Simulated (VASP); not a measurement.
# Bands of TlBiSe₂ along high-symmetry lines

TlBiSe₂ (space group R3̄m, No. 166), a = 4.282 Å and c = 22.755 Å. The bands below were calculated in VASP with the PBE functional (a plane-wave cutoff of 350 eV and 6 × 6 × 6 k-points). Dots are the computed points. Zero is the top of the valence band.

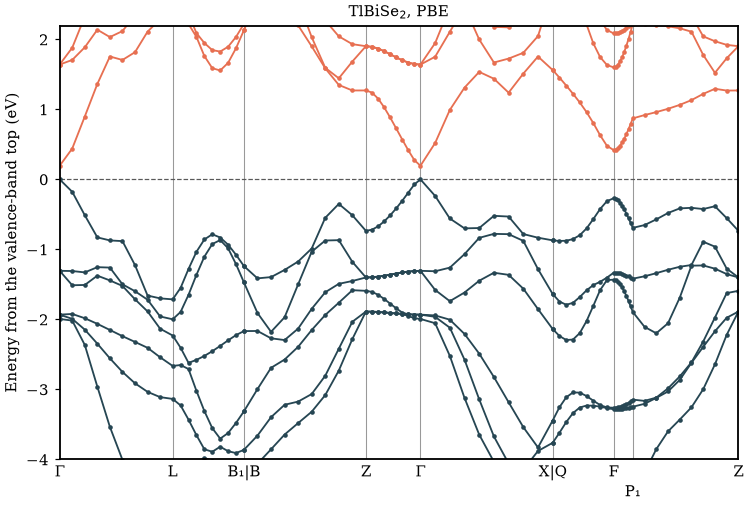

Both band edges lie at Γ on this path. The smallest gap on the path, 0.19 eV, is a vertical one to within 0.01 eV. The run leaves out spin–orbit coupling, which for Bi and Tl splits and shifts bands noticeably.

| point | highest filled (eV) | lowest empty (eV) | difference (eV) |
| --- | --- | --- | --- |
| Γ | 0.00 | 0.19 | 0.19 |
| L | −1.71 | 2.33 | 4.05 |
| B₁ | −1.24 | 2.13 | 3.37 |
| B | −1.24 | 2.13 | 3.37 |
| Z | −0.73 | 1.27 | 2.01 |
| X | −0.87 | 1.56 | 2.43 |
| Q | −0.87 | 1.56 | 2.43 |
| F | −0.27 | 0.42 | 0.69 |
| P₁ | −0.69 | 0.87 | 1.56 |

Some of these levels lie outside the frame of the plot.

Measured cost: 30 s on 8 MPI ranks of Intel Xeon Platinum 8259CL at 2.50GHz (Skylake/Cascade Lake), shared host (VASP, SCF and bands, PBE, TlBiSe2, 4 atoms, k-mesh 6×6×6, cutoff 350 eV).
